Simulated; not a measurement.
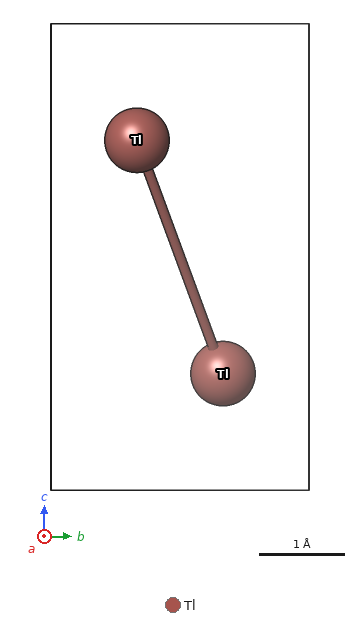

Fig. 1: The input geometry (ball-and-stick view of the cell of the calculation, along the a axis). An atom can appear more than once, as a periodic image. Near neighbours in the periodic cell (some may lie outside the picture): Tl has 12 Tl at 3.45 to 3.54 Å.

Single-point calculation of Tl

The run: single-point calculation of Tl (P6₃/mmc, 2 atoms in the cell). Method and program: DFT, r2SCAN, PAW with the program's default frozen-core files, scalar-relativistic; levels and slopes on a fine mesh, independent-particle optical spectra, no spin polarisation.

The structure derives from an entry of the Crystallography Open Database. It belongs to a series of runs on one base structure; here: PAW files in place of LAPW.

The input:
```yaml
crystal:
  lattice:
    - [3.54437562165, 0.0, 0.0]
    - [-1.77218781082, 3.0695193289, 0.0]
    - [0.0, 0.0, 5.54980245427]
  atoms:
    - { symbol: Tl, position: [0.333333333333, 0.666666666667, 0.25] }
    - { symbol: Tl, position: [0.666666666667, 0.333333333333, 0.75] }
kpoints:
  mp_grid: { grid: [12, 12, 6] }
scf:
  occupations: { method: fermi_dirac, width: 0.1 }
hamiltonian:
  xc: r2scan
  pseudopotentials: { kind: paw }
output:
  forces: true
  stress: true
  eigenvalues: true
  eigenstates:
    nscf_kmesh: { grid: [20, 20, 12] }
    de_dk: true
    e_range: [-14, 14]
  optics:
    e_range: [0, 30]
    de: 0.2
    sigma: 0.15
    bands: { spectra_wanted_up_to: 30 }
    nscf_kmesh: { grid: [20, 20, 12] }
    drude_damping: 0.2
checkpoint:
  write: ck
  write_wavefunctions: false
```

Command:
```bash
dft run input.yaml --threads 1 --pin off --max-ram 3072MiB --backend cpu --events-out ev --progress --plain --runs-dir out
```

Output:
```
Engine: dft, aarch64-unknown-linux-gnu
Pseudopotentials: kind: paw
Pseudopotential: Tl, paw, valence charge 13, recommended cutoff 500 eV (meta_gga), Tl.paw
Functional definition: r2SCAN
  parameter k0 = 0.174
  parameter k1 = 0.065
  parameter a1 = 4.9479
  exchange = r2scan_x(k0 = k0, k1 = k1, a1 = a1)
  correlation = r2scan_c
Crystal: 2 atoms, lattice volume = 60.379 Å³
Basis set: ecut = 500 eV, 1533 PW (Γ), exchange–correlation on 108×108×180 points (64 copies of the dense FFT grid, shifted against one another)
Bands: 17, of which v1, the nominal top of the filled ones, is band 13 counted from 1 (12 counted from 0)
Symmetry: 24 space group operations
Space group: P63/mmc (ITA 194), of the structure as read, at distance tolerance 3.9e-5 Å
k-points: 76 of 864
Non-local potential: Tl, projectors of the file, l = 0: 2, l = 1: 2, l = 2: 2, l = 3: 1
PAW form: soft (Blöchl's): semilocal exchange-correlation on the pseudo side does not see the compensation charge
PAW frozen core: Tl, regenerated for the run's functional (the file was generated under x = pbe(κ = 0.804, μ = 0.2195149727645171), c = pbe(β = 0.06672455060314922))
PAW one-centre angular grid: Tl, 590 points (default); XC on 160 Gauss nodes
Initial density: superposition of atomic densities (neutral atoms: chi_scale 0, normalization atom), corrected by the library's trained network
Initial wavefunctions: pseudopotential atomic-orbital guess
Functional: x = r2scan, c = r2scan; τ floored in thin density (d = 2e-4 eV/Å³)
SCF iter   1: F=—  HF=-22917.203963 eV  |F-HF|=—  |Δ(HF+E_count)|=         —  Δρ=7.95e-3  dr2=3.41e-2  dr2_τ=1.17e-2  ethr=1.77e-3  ⟨swp⟩=6.1  Hψ=6742  notcnv=0
preconditioner: auto → Kerker (q_TF=auto, 2.371 Å⁻¹)  [metal: Δε(μ)=0.094 eV  Ē_g=14.348 eV  σ=0.100 eV  W_gap=0.22  n_scr=22 (ndim 8)  ℏωp=24.4 eV  f_vac=0.000  D(μ)=0.73/eV (n_scr^D=2)]
SCF iter   2: F=—  HF=-22917.194342 eV  |F-HF|=—  |Δ(HF+E_count)|=   9.62e-3  Δρ=3.22e-3  dr2=6.62e-3  dr2_τ=5.17e-4  ethr=1.31e-4  ⟨swp⟩=2.8  Hψ=3012  notcnv=0  defer=3
SCF iter   3: F=—  HF=-22917.192858 eV  |F-HF|=—  |Δ(HF+E_count)|=   1.48e-3  Δρ=5.79e-4  dr2=3.03e-4  dr2_τ=5.59e-6  ethr=2.55e-5  ⟨swp⟩=2.0  Hψ=2154  notcnv=0  defer=3
SCF iter   4: F=—  HF=-22917.193091 eV  |F-HF|=—  |Δ(HF+E_count)|=   2.34e-4  Δρ=1.95e-4  dr2=2.93e-5  dr2_τ=2.82e-7  ethr=1.17e-6  ⟨swp⟩=2.1  Hψ=2255  notcnv=0  defer=3
SCF iter   5: F=—  HF=-22917.193112 eV  |F-HF|=—  |Δ(HF+E_count)|=   2.06e-5  Δρ=4.34e-5  dr2=9.81e-7  dr2_τ=6.09e-8  ethr=1.13e-7  ⟨swp⟩=3.0  Hψ=2353  notcnv=0  defer=3
SCF iter   6: F=—  HF=-22917.193115 eV  |F-HF|=—  |Δ(HF+E_count)|=   3.37e-6  Δρ=1.60e-5  dr2=2.32e-7  dr2_τ=3.85e-9  ethr=3.77e-9  ⟨swp⟩=2.8  Hψ=2185  notcnv=0  defer=3
SCF iter   7: F=—  HF=-22917.193116 eV  |F-HF|=—  |Δ(HF+E_count)|=   2.12e-7  Δρ=4.38e-6  dr2=1.75e-8  dr2_τ=3.50e-10  ethr=8.91e-10  ⟨swp⟩=2.4  Hψ=2249  notcnv=0  defer=3
SCF iter   8: F=—  HF=-22917.193116 eV  |F-HF|=—  |Δ(HF+E_count)|=   1.35e-8  Δρ=8.25e-7  dr2=4.00e-10  dr2_τ=6.94e-12  ethr=6.75e-11  ⟨swp⟩=2.0  Hψ=2279  notcnv=0  defer=3
SCF iter   9: F=—  HF=-22917.193116 eV  |F-HF|=—  |Δ(HF+E_count)|=   1.08e-9  Δρ=1.39e-7  dr2=1.43e-11  dr2_τ=4.28e-13  ethr=1.54e-12  ⟨swp⟩=2.0  Hψ=2302  notcnv=0  defer=3
SCF iter  10: F=-22917.193116 eV  HF=-22917.193116 eV  |F-HF|=3.64e-12  |Δ(HF+E_count)|=  1.09e-11  Δρ=4.11e-8  dr2=1.41e-12  dr2_τ=1.45e-14  ethr=1.00e-12  ⟨swp⟩=5.4  Hψ=5562  notcnv=0
SCF 1 converged in 10 iterations: F = -22917.193116 eV  dr2 = 1.41e-12
  greatest PAW one-centre occupation: 0.960 electrons in one spin orbital (limit 2), on the Tl atom at site 1 (counted from 0), in its partial waves of l = 2
```

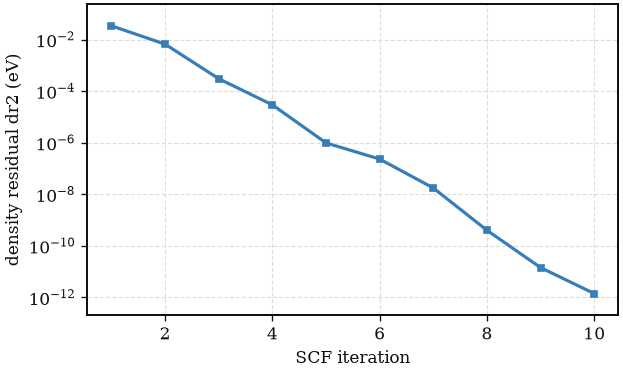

Fig. 2: Convergence of the self-consistent field: density residual dr2 against the SCF iteration. The residual falls at every step.

```
NSCF: frozen V_eff on 308 k-points
Optics k sum: 0 of 308 k-points
Optics k sum: 16 of 308 k-points
Optics k sum: 31 of 308 k-points
Optics k sum: 47 of 308 k-points
Optics k sum: 62 of 308 k-points
Optics k sum: 77 of 308 k-points
Optics k sum: 93 of 308 k-points
Optics k sum: 108 of 308 k-points
Optics k sum: 124 of 308 k-points
Optics k sum: 139 of 308 k-points
Optics k sum: 154 of 308 k-points
Optics k sum: 170 of 308 k-points
Optics k sum: 185 of 308 k-points
Optics k sum: 201 of 308 k-points
Optics k sum: 216 of 308 k-points
Optics k sum: 231 of 308 k-points
Optics k sum: 247 of 308 k-points
Optics k sum: 262 of 308 k-points
Optics k sum: 278 of 308 k-points
Optics k sum: 293 of 308 k-points
Optics k sum: 308 of 308 k-points
Optics k sum: 0 of 308 k-points
Optics k sum: 16 of 308 k-points
Optics k sum: 31 of 308 k-points
Optics k sum: 47 of 308 k-points
Optics k sum: 62 of 308 k-points
Optics k sum: 77 of 308 k-points
Optics k sum: 93 of 308 k-points
Optics k sum: 108 of 308 k-points
Optics k sum: 124 of 308 k-points
Optics k sum: 139 of 308 k-points
Optics k sum: 154 of 308 k-points
Optics k sum: 170 of 308 k-points
Optics k sum: 185 of 308 k-points
Optics k sum: 201 of 308 k-points
Optics k sum: 216 of 308 k-points
Optics k sum: 231 of 308 k-points
Optics k sum: 247 of 308 k-points
Optics k sum: 262 of 308 k-points
Optics k sum: 278 of 308 k-points
Optics k sum: 293 of 308 k-points
Optics k sum: 308 of 308 k-points
Optics k sum: 0 of 308 k-points
Optics k sum: 16 of 308 k-points
Optics k sum: 31 of 308 k-points
Optics k sum: 47 of 308 k-points
Optics k sum: 62 of 308 k-points
Optics k sum: 77 of 308 k-points
Optics k sum: 93 of 308 k-points
Optics k sum: 108 of 308 k-points
Optics k sum: 124 of 308 k-points
Optics k sum: 139 of 308 k-points
Optics k sum: 154 of 308 k-points
Optics k sum: 170 of 308 k-points
Optics k sum: 185 of 308 k-points
Optics k sum: 201 of 308 k-points
Optics k sum: 216 of 308 k-points
Optics k sum: 231 of 308 k-points
Optics k sum: 247 of 308 k-points
Optics k sum: 262 of 308 k-points
Optics k sum: 278 of 308 k-points
Optics k sum: 293 of 308 k-points
Optics k sum: 308 of 308 k-points
NSCF: frozen V_eff on 308 k-points
output.optics: what the bands over the 63 summed would add to eps1, eps2 and the energy-loss function is held between a lower and an upper bound (5 Lanczos steps). eps1, eps2 and their loss function (loss_summed_bands) are given on every row as the summed bands alone make them. Along an axis, on a row where the two bounds hold the loss function to about 1 % of the greater of itself and 0.5 % of |1/eps|, its cell (loss_completed) is given, with the completed eps1 and eps2 that it is formed of (a cell that is left empty reads nan in the table and null in the record). The two bounds hold it so along every axis on all 150 rows up to 30.000 eV. The run works to bound the rows up to 30.000 eV and no higher ones: a peak of the loss function over that energy may be left empty with no warning. To have the run work for it, set output.optics.bands.spectra_wanted_up_to to a higher energy. perfect_screening_sum, loss_f_sum_n_eff and, beside carriers, perfect_screening_limit are those of loss_summed_bands: over the bounded function the two sums would run over rows that are not all bounded, and lack what the bands left out lay past the top of the energy grid. Bounded is said of the bands left out alone, which are those that the basis at basis.ecutwfc holds: it says nothing of that cutoff, of the k-point mesh, of what the sum inside its cells errs by (eps2_relative_error), of the factors of all_electron_strengths, nor of how far the SCF is converged. The bands left out are taken at the k-points, and what their mean over the points' cells stands off that by is in neither bound: the run's estimate of it, which the test of a row counts in, is 0.03 % of |eps| at the most among the values given; where the mean stood off by over 0.5 % the points' spread read 0.1 to 3 times that
SCF converged after 10 iterations
Free energy (F): -22917.193116 eV
Harris-Foulkes:  -22917.193116 eV  (|F-HF|=3.64e-12)
Internal energy: -22917.167682 eV  (E = F + TS)
E sigma→0 (E₀):  -22917.180399 eV
Entropy (-TS):   -0.025434 eV (-12.717 meV/atom)
Fermi energy:    9.643873 eV
--- Per-component energies (eV) ---
  E_band       = -16.006158
  E_kinetic    = 668.308252
  E_local      = -1819.238902  (includes V_loc(G=0)·N_el)
  E_nonlocal   = 634.591195
  E_hartree    = 674.006504
  E_xc         = -437.086045
  E_vxc        = -313.232129  (∫ρ·V_xc dr)
  E_paw        = -20383.176775  (= ΣΔE_a)
  E_vpaw       = -558.591533  (= ΣTr[D̂ρ^β])
  E_aug_tail   = 0.000036  (compensation charges beyond the density's cutoff)
  E_vtau       = 24.143922  (kinetic-family band-sum trace: ∫τ·v_τ [+ j·A + Jᵃ·Aᵃ] dr)
  E_ewald      = -2256.651470
  E_core_change = 2.079522  (= ΣΔE_core)
  E_smearing   = -0.025434  (= −TS)
  E_closure    = 0.000000  (closes the sum)
  Σ components = -22917.193116   (vs F -22917.193116, Δ=0.00e0)
--- Forces (eV/Å), atoms counted from 1 ---
  atom   1  Tl    -0.00000000     0.00000000     0.00000000
  atom   2  Tl     0.00000000    -0.00000000     0.00000000
  max |Σ_I F_I| component: 0.00e0 eV/Å
--- Stress (GPa, compression-positive) ---
        0.007267       0.000000       0.000000
        0.000000       0.007267       0.000000
        0.000000       0.000000       0.002775
  P = ⅓ Tr σ = 0.0058 GPa (0.058 kbar)
--- Band table (eV; the first three rows and the last of 76) ---
  k-point 0: bands = ["-2.6726", "-2.4778", "-2.4778", "-2.4720", "-2.4278", "-2.4278", "-2.3960", "-2.3960", "-2.0641", "-2.0641", "-0.4599", "4.4341", "7.0120", "17.2110", "17.2110", "19.3098", "19.3098"]
  k-point 1: bands = ["-2.6547", "-2.5075", "-2.5075", "-2.4767", "-2.4441", "-2.4441", "-2.3407", "-2.3407", "-2.0733", "-2.0733", "-0.3050", "3.4820", "8.2734", "17.3362", "17.3362", "19.0421", "19.1665"]
  k-point 2: bands = ["-2.6073", "-2.5276", "-2.5276", "-2.5000", "-2.4814", "-2.4814", "-2.2505", "-2.2505", "-2.1056", "-2.1056", "0.1723", "2.1184", "10.5613", "16.1120", "17.6922", "17.6922", "18.7613"]
  k-point 75: bands = ["-2.6327", "-2.6327", "-2.4182", "-2.4182", "-2.3187", "-2.3187", "-2.2922", "-2.2922", "-2.0564", "-2.0564", "5.1609", "5.1609", "8.7378", "8.7378", "9.9410", "9.9410", "17.3950"]
--- Fermi surface from the table of eigenstates, both spin states counted (twice the sheets' area in a run without spin) ---
  How far the three rows differ hints at the mesh's error and does not bound it.
  reading                E - E_F (eV)   area (Å⁻²)  resistivity times mean free path along x, y, z (Ω·m²), under one mean free path over the surface
  by tetrahedra                0.0282       25.270  1.4352e-15  1.4352e-15  9.2060e-16
  by the states' slopes  not read: the table lacks a row of a band that the level cuts (widen output.eigenstates.e_range, raise output.eigenstates.top_band)
  on every second point        0.0509       23.438  1.5709e-15  1.5709e-15  9.7382e-16
```

Summary:

```csv
quantity,value
outcome,converged
space group (tolerance 0.01 Å),P6₃/mmc (194)
electrons treated,26
free energy,−22917.1931 eV
Fermi energy,9.644 eV
pressure,0.01 GPa
largest force (length of the vector),under 0.001 eV/Å
hardware,"1 thread of Arm Neoverse V1, 24 GiB of memory available, shared host"
wall time,15 min
peak memory,2 GiB
```

Notes:

Warnings of the run: the optical spectrum is taken on partly filled bands. Spin–orbit coupling is left out, which matters for Tl.
